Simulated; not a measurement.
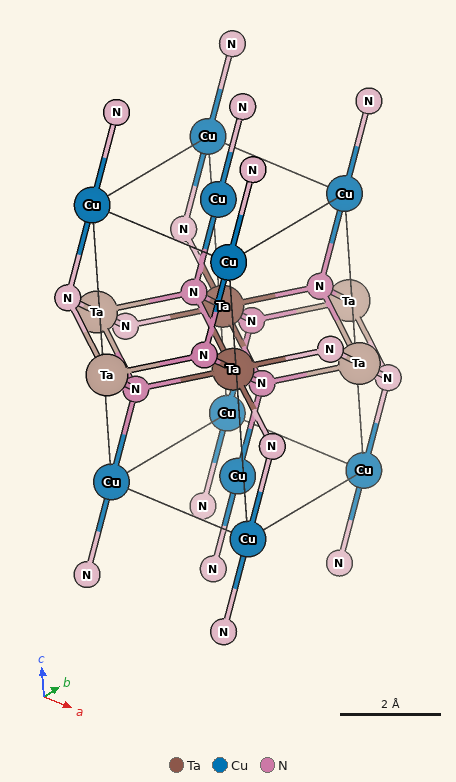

**Figure 1.** The structure as given in the input (ball-and-stick view of the reduced cell, seen slightly off an axis; neighbours outside the cell are drawn fainter). An atom can appear more than once, as a periodic image. Near neighbours in the periodic cell (some may lie outside the picture): Ta has 6 N at 1.99 Å; Cu has 2 N at 2.08 Å; N has 1 Cu at 2.08 Å and 3 Ta at 1.99 Å.

**Run report: TaCuN$_{2}$, single-point calculation (part 1 of 2)**

TaCuN$_{2}$ (R-3m, 8 atoms in the cell), computed with DFT r2SCAN+U, scalar-relativistic, plane waves, PAW, Ueff = 3 eV on Ta atom 1 d; Ueff = 3 eV on Cu atom 2 d; Ueff = 3 eV on Ta atom 5 d; Ueff = 3 eV on Cu atom 6 d, spin-polarised.

The structure derives from an entry of the Crystallography Open Database. It belongs to a series of runs on one base structure; here: from atoms, default search. Figures and captions count atoms from 1; the log counts them from 0 in places.

Input file:
```yaml
crystal:
  lattice:
    - [1.56800068, 0.90528562, 5.81266905]
    - [-1.56800068, 0.90528562, 5.81266905]
    - [0.0, -3.62114246, 11.6253381]
  atoms:
    - { symbol: Ta, position: [0.5, 0.5, 0.25], spin: 1.0 }
    - { symbol: Cu, position: [0.0, 0.0, 0.0], spin: 1.0 }
    - { symbol: "N", position: [0.119, 0.119, 0.0595] }
    - { symbol: "N", position: [0.881, 0.881, 0.4405] }
    - { symbol: Ta, position: [0.5, 0.5, 0.75], spin: -1.0 }
    - { symbol: Cu, position: [0.0, 0.0, 0.5], spin: -1.0 }
    - { symbol: "N", position: [0.119, 0.119, 0.5595] }
    - { symbol: "N", position: [0.881, 0.881, 0.9405] }
basis:
  ecutwfc: 500
  ecutrho_ratio: 4
kpoints:
  mp_grid: { grid: [7, 7, 4] }
hamiltonian:
  xc: r2scan
  hubbard:
    sites:
      - { site: 0, l: d, u_eff: 3.0 }
      - { site: 1, l: d, u_eff: 3.0 }
      - { site: 4, l: d, u_eff: 3.0 }
      - { site: 5, l: d, u_eff: 3.0 }
scf:
  occupations: { method: gaussian, width: 0.05 }
output:
  forces: true
  stress: true
  eigenvalues: true
  populations: true
  hubbard:
    sites:
      - { site: 0, l: d }
      - { site: 1, l: d }
      - { site: 4, l: d }
      - { site: 5, l: d }
  write_density: true
  write_potential: true
  elf: true
  volumetric_format: npy
magnetization:
  spin_polarized: true
```

Hardware: 8 threads of Arm Neoverse V1, 24 GiB of memory available, shared host.

Launched with:
```bash
dft run input.yaml --threads 8 --pin off --max-ram 12288MiB --backend cpu --events-out ev --progress --plain --runs-dir out
```

Log:
```
basis.fft_grid_basis auto: the FFT boxes are laid along the combinations [[1, -1, 0], [0, 1, 0], [-1, -1, 1]] of the cell's own vectors, 3.136, 6.088 and 5.432 Å long. The dense box has 24×45×40 points. Along the cell's own vectors, as sized, it would have 45×45×90, 4.22 times as many. Of the 2 symmetry operations that the crystal satisfies within crystal.symmetry.tolerance (time reversal apart; of a slab, those that keep its plane) the dense box along the cell's own vectors carries 2, and the one as laid loses 1 of those. basis.fft_grid_basis: typed keeps the cell's own vectors: state it where this run's energies or levels are differenced outside the engine with another run's, or held beside a run that keeps those vectors. Those combinations have planes normal to reciprocal vector 3, as the cell's own vectors have. Each planar average written beside output.write_density, output.write_potential has a row for each plane of the box: 40. The volumetric files lie along those combinations, not along the cell's own vectors: a cube or XSF file states them, and fields.json those of NumPy files.
Ta: projections on atomic orbitals take those of the free atom [Kr 4d10 4f14] 5s2 5p6 5d3 6s2, of charge +0.00 (hamiltonian.pseudopotentials.projection_atoms); the dataset's partial waves leave at most 6.0e-5 of an orbital's norm unspanned inside its sphere
Cu: projections on atomic orbitals take those of the free atom [Ne] 3s2 3p6 3d10 4s1, of charge +0.00 (hamiltonian.pseudopotentials.projection_atoms); the dataset's partial waves leave at most 2.0e-6 of an orbital's norm unspanned inside its sphere
N: projections on atomic orbitals take those of the free atom [He] 2s2 2p3, of charge +0.00 (hamiltonian.pseudopotentials.projection_atoms); the dataset's partial waves leave at most 9.3e-9 of an orbital's norm unspanned inside its sphere
Engine: dft, aarch64-unknown-linux-gnu
Pseudopotentials: kind: paw
Pseudopotential: Ta, paw, valence charge 13, recommended cutoff 500 eV (meta_gga), Ta.paw
Pseudopotential: Cu, paw, valence charge 19, recommended cutoff 500 eV (meta_gga), Cu.paw
Pseudopotential: N, paw, valence charge 5, recommended cutoff 500 eV (meta_gga), N.paw
Functional definition: r2SCAN
  parameter k0 = 0.174
  parameter k1 = 0.065
  parameter a1 = 4.9479
  exchange = r2scan_x(k0 = k0, k1 = k1, a1 = a1)
  correlation = r2scan_c
Crystal: 8 atoms, lattice volume = 99.012 Å³
Basis set: ecut = 500 eV, 2509 PW (Γ), FFT grids on a1−a2, a2, −a1−a2+a3, exchange–correlation on 96×180×160 points (64 copies of the dense FFT grid, shifted against one another)
Bands: 53, of which v1, the nominal top of the filled ones, is band 42 counted from 1 (41 counted from 0)
Symmetry: 2 space group operations
Space group: Cm (ITA 8), of the structure as read, at distance tolerance 4.6e-5 Å
Magnetic group: BNS 8.35 (UNI 42), of the structure as read, at distance tolerance 4.6e-5 Å
k-points: 60 of 196 (time reversal used)
Non-local potential: Ta, projectors of the file, l = 0: 3, l = 1: 2, l = 2: 2, l = 3: 1
Non-local potential: Cu, projectors of the file, l = 0: 3, l = 1: 2, l = 2: 3, l = 3: 1
Non-local potential: N, projectors of the file, l = 0: 2, l = 1: 2, l = 2: 1
PAW form: soft (Blöchl's): semilocal exchange-correlation on the pseudo side does not see the compensation charge
PAW frozen core: Ta, regenerated for the run's functional (the file was generated under x = pbe(κ = 0.804, μ = 0.2195149727645171), c = pbe(β = 0.06672455060314922))
PAW frozen core: Cu, regenerated for the run's functional (the file was generated under x = pbe(κ = 0.804, μ = 0.2195149727645171), c = pbe(β = 0.06672455060314922))
PAW frozen core: N, regenerated for the run's functional (the file was generated under x = pbe(κ = 0.804, μ = 0.2195149727645171), c = pbe(β = 0.06672455060314922))
PAW one-centre angular grid: Ta, 590 points (default); XC on 160 Gauss nodes
PAW one-centre angular grid: Cu, 590 points (default); XC on 160 Gauss nodes
PAW one-centre angular grid: N, 302 points (default); XC on 160 Gauss nodes
Initial density: superposition of atomic densities (chi_scale 0.1, normalization cell, long waves kept (reshape's long-wave potential 0.09 eV rms))
Starting moments: Σ|m| = 4 μB on 4 of 8 sites
Starting magnetic order: antiferromagnet; a translation exchanges its spin sublattices: spin-degenerate at every k-point
Initial wavefunctions: pseudopotential atomic-orbital guess
Functional: x = r2scan, c = r2scan; τ floored in thin density (d = 2e-4 eV/Å³)
SCF iter   1: F=—  HF=-34687.935395 eV  |F-HF|=—  |Δ(HF+E_count)|=         —  Δρ=8.75e-2 (↑8.75e-2 ↓8.75e-2)  dr2=1.80e1  dr2_τ=6.99e-1  dr2_m=3.35e0  M=0.000 μB ∫|m|=0.887 μB  β_m=0.30  ethr=3.10e-3  ⟨swp⟩=6.2  Hψ=11209  notcnv=0  defer=7
preconditioner: auto → Resta (q_TF=auto, 2.655 Å⁻¹)  ε∞=7.7  [insulator: Δε(μ)=1.379 eV  Ē_g=10.383 eV  σ=0.050 eV  W_gap=1.00  n_scr=34 (ndim 8)  ℏωp=26.9 eV  f_vac=0.000  D(μ)=0.00/eV (n_scr^D=0)  ε∞_Penn≈7.7]
spin=Collinear: Resta preconditioning applied to the charge; magnetization (m = ρ↑ − ρ↓) channel mixes plain (no charge-response kernel on spin).
SCF iter   2: F=—  HF=-34685.781865 eV  |F-HF|=—  |Δ(HF+E_count)|=    2.15e0  Δρ=5.85e-2 (↑5.85e-2 ↓5.85e-2)  dr2=5.11e0  dr2_τ=7.59e-2  dr2_m=2.05e0  M=0.000 μB ∫|m|=0.694 μB  β_m=0.30  ethr=3.10e-3  ⟨swp⟩=3.0  Hψ=5901  notcnv=0  defer=169  κ⁻¹=1.0e0(r=1)
SCF iter   3: F=—  HF=-34685.425256 eV  |F-HF|=—  |Δ(HF+E_count)|=   3.57e-1  Δρ=3.89e-2 (↑3.89e-2 ↓3.89e-2)  dr2=5.79e-1  dr2_τ=5.35e-2  dr2_m=1.14e0  M=0.000 μB ∫|m|=0.595 μB  β_m=0.30  ethr=3.10e-3  ⟨swp⟩=2.7  Hψ=5767  notcnv=0  defer=163  κ⁻¹=5.1e-2(r=2)
SCF iter   4: F=—  HF=-34685.701790 eV  |F-HF|=—  |Δ(HF+E_count)|=   2.77e-1  Δρ=2.90e-2 (↑2.90e-2 ↓2.90e-2)  dr2=2.63e-1  dr2_τ=9.20e-3  dr2_m=6.47e-1  M=0.000 μB ∫|m|=0.476 μB  β_m=0.30  ethr=6.89e-4  ⟨swp⟩=2.0  Hψ=3617  notcnv=0  defer=163  κ⁻¹=6.8e-3(r=3)
SCF iter   5: F=—  HF=-34685.844676 eV  |F-HF|=—  |Δ(HF+E_count)|=   1.43e-1  Δρ=2.01e-2 (↑2.01e-2 ↓2.01e-2)  dr2=9.21e-3  dr2_τ=3.29e-3  dr2_m=3.66e-1  M=0.000 μB ∫|m|=0.383 μB  β_m=0.30  ethr=3.13e-4  ⟨swp⟩=2.4  Hψ=5591  notcnv=0  defer=162  κ⁻¹=2.3e-4(r=4)
SCF iter   6: F=—  HF=-34685.909410 eV  |F-HF|=—  |Δ(HF+E_count)|=   6.47e-2  Δρ=1.52e-2 (↑1.52e-2 ↓1.52e-2)  dr2=6.77e-3  dr2_τ=1.55e-3  dr2_m=2.08e-1  M=0.000 μB ∫|m|=0.313 μB  β_m=0.30  ethr=1.10e-5  ⟨swp⟩=2.1  Hψ=4626  notcnv=0  defer=161  κ⁻¹=7.3e-5(r=5)
SCF iter   7: F=—  HF=-34685.946436 eV  |F-HF|=—  |Δ(HF+E_count)|=   3.70e-2  Δρ=1.14e-2 (↑1.14e-2 ↓1.14e-2)  dr2=3.88e-4  dr2_τ=8.40e-4  dr2_m=1.18e-1  M=0.000 μB ∫|m|=0.257 μB  β_m=0.30  ethr=8.06e-6  ⟨swp⟩=2.0  Hψ=4874  notcnv=0  defer=161
Mixer restart at iter 7: flushing history
spin-set hold released at iteration 7 (site moments contracting): the magnetisation degrees of freedom join the quasi-Newton model from the next iteration; the mixer history was flushed
SCF iter   8: F=—  HF=-34685.966934 eV  |F-HF|=—  |Δ(HF+E_count)|=   2.05e-2  Δρ=8.67e-3 (↑8.67e-3 ↓8.67e-3)  dr2=1.64e-4  dr2_τ=4.72e-4  dr2_m=6.81e-2  M=0.000 μB ∫|m|=0.210 μB  β_m=0.30  ethr=4.62e-7  ⟨swp⟩=3.0  Hψ=6182  notcnv=0  defer=161  κ⁻¹=1.0e0(r=1)
SCF iter   9: F=—  HF=-34685.995916 eV  |F-HF|=—  |Δ(HF+E_count)|=   2.90e-2  Δρ=6.93e-4 (↑6.93e-4 ↓6.93e-4)  dr2=1.89e-4  dr2_τ=9.01e-6  dr2_m=3.59e-4  M=0.000 μB ∫|m|=0.057 μB  β_m=0.30  ethr=1.96e-7  ⟨swp⟩=4.0  Hψ=8044  notcnv=0  defer=161  κ⁻¹=1.4e-3(r=2)
SCF iter  10: F=—  HF=-34685.996397 eV  |F-HF|=—  |Δ(HF+E_count)|=   4.81e-4  Δρ=5.09e-4 (↑5.09e-4 ↓5.09e-4)  dr2=3.78e-5  dr2_τ=4.56e-6  dr2_m=2.19e-4  M=0.000 μB ∫|m|=0.045 μB  β_m=0.30  ethr=1.96e-7  ⟨swp⟩=2.3  Hψ=5448  notcnv=0  defer=161  κ⁻¹=7.9e-4(r=3)
SCF iter  11: F=—  HF=-34685.997099 eV  |F-HF|=—  |Δ(HF+E_count)|=   7.02e-4  Δρ=2.33e-4 (↑2.33e-4 ↓2.33e-4)  dr2=1.17e-5  dr2_τ=9.97e-7  dr2_m=4.69e-5  M=0.000 μB ∫|m|=0.021 μB  β_m=0.30  ethr=4.51e-8  ⟨swp⟩=3.0  Hψ=6517  notcnv=0  defer=161  κ⁻¹=8.8e-5(r=4)
SCF iter  12: F=—  HF=-34685.997264 eV  |F-HF|=—  |Δ(HF+E_count)|=   1.64e-4  Δρ=7.33e-5 (↑7.33e-5 ↓7.33e-5)  dr2=3.74e-6  dr2_τ=9.71e-8  dr2_m=3.89e-6  M=0.000 μB ∫|m|=0.005 μB  β_m=0.30  ethr=1.39e-8  ⟨swp⟩=3.0  Hψ=6682  notcnv=0  defer=161  κ⁻¹=3.0e-5(r=5)
SCF iter  13: F=—  HF=-34685.997272 eV  |F-HF|=—  |Δ(HF+E_count)|=   8.42e-6  Δρ=4.32e-5 (↑4.32e-5 ↓4.32e-5)  dr2=1.36e-6  dr2_τ=2.16e-8  dr2_m=1.23e-6  M=0.000 μB ∫|m|=0.003 μB  β_m=0.30  ethr=4.46e-9  ⟨swp⟩=2.1  Hψ=4842  notcnv=0  defer=161  κ⁻¹=2.3e-6(r=6)
SCF iter  14: F=—  HF=-34685.997275 eV  |F-HF|=—  |Δ(HF+E_count)|=   3.08e-6  Δρ=1.05e-5 (↑1.05e-5 ↓1.05e-5)  dr2=4.82e-8  dr2_τ=2.20e-9  dr2_m=8.81e-8  M=0.000 μB ∫|m|=0.001 μB  β_m=0.30  ethr=1.19e-10  ⟨swp⟩=16.1  Hψ=25762  notcnv=0  κ⁻¹=3.8e-7(r=7)
iter 15 did not close the SCF: its close was put off for a magnetic moment that had not settled (scf_convergence_deferred on its scf_iter line)
SCF iter  15: F=-34685.997275 eV  HF=-34685.997275 eV  |F-HF|=6.71e-8  |Δ(HF+E_count)|=   1.44e-7  Δρ=8.05e-6 (↑8.05e-6 ↓8.05e-6)  dr2=8.02e-8  dr2_τ=7.29e-10  dr2_m=2.83e-8  M=0.000 μB ∫|m|=0.000 μB  β_m=0.30  ethr=5.74e-11  ⟨swp⟩=8.8  Hψ=18980  notcnv=0  κ⁻¹=8.0e-8(r=8)
iter 16 did not close the SCF: its close was put off for a magnetic moment that had not settled (scf_convergence_deferred on its scf_iter line)
SCF iter  16: F=-34685.997275 eV  HF=-34685.997275 eV  |F-HF|=1.96e-9  |Δ(HF+E_count)|=   1.11e-7  Δρ=3.88e-6 (↑3.88e-6 ↓3.88e-6)  dr2=2.05e-8  dr2_τ=1.45e-10  dr2_m=7.13e-9  M=0.000 μB ∫|m|=0.000 μB  β_m=0.30  ethr=5.74e-11  ⟨swp⟩=6.3  Hψ=18893  notcnv=0  κ⁻¹=4.8e-8(r=8)
iter 17 did not close the SCF: its close was put off for a magnetic moment that had not settled (scf_convergence_deferred on its scf_iter line)
SCF iter  17: F=-34685.997275 eV  HF=-34685.997275 eV  |F-HF|=4.29e-9  |Δ(HF+E_count)|=   1.36e-8  Δρ=1.68e-6 (↑1.68e-6 ↓1.68e-6)  dr2=7.15e-9  dr2_τ=2.34e-11  dr2_m=7.42e-10  M=0.000 μB ∫|m|=0.000 μB  β_m=0.30  ethr=2.44e-11  ⟨swp⟩=6.0  Hψ=18550  notcnv=0  κ⁻¹=6.6e-7(r=8)
SCF iter  18: F=-34685.997275 eV  HF=-34685.997275 eV  |F-HF|=8.73e-11  |Δ(HF+E_count)|=  2.18e-11  Δρ=9.39e-7 (↑9.39e-7 ↓9.39e-7)  dr2=1.76e-9  dr2_τ=3.89e-12  dr2_m=5.84e-11  M=0.000 μB ∫|m|=0.000 μB  ethr=8.51e-12  ⟨swp⟩=5.9  Hψ=17242  notcnv=0
SCF 1 converged in 18 iterations: F = -34685.997275 eV  dr2 = 1.76e-9
  greatest PAW one-centre occupation: 1.000 electrons in one spin orbital (limit 2), on the Cu atom at site 5 (counted from 0), in its partial waves of l = 0
```

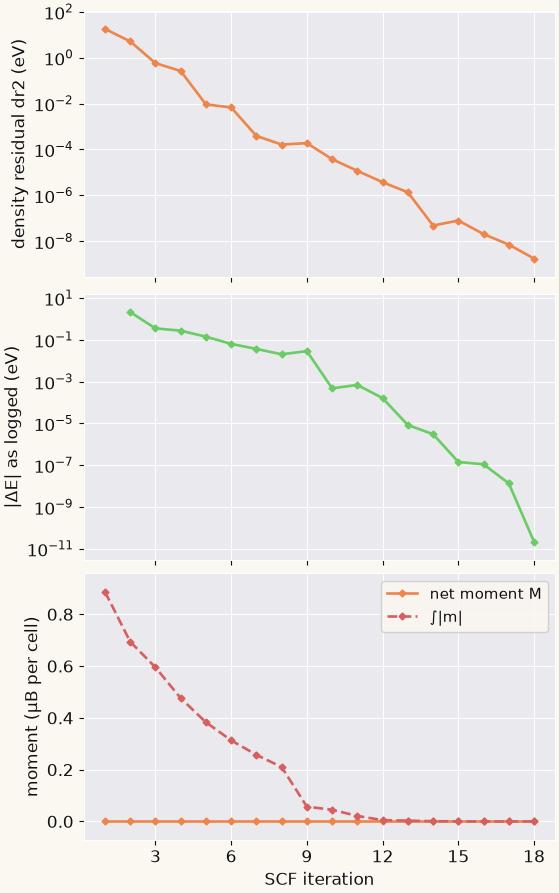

**Figure 2.** Convergence of the self-consistent field: density residual dr2, size of the energy change and magnetic moment against the SCF iteration. The residual falls almost steadily, with no more than small rises. The net moment stays at 0.0 μB per cell, and ∫|m| falls to zero.

Timing: the run behind this (8 atoms in its input) needed 80 s of wall time on 8 threads of Arm Neoverse V1. The machine was shared with other jobs. The program was a development build.
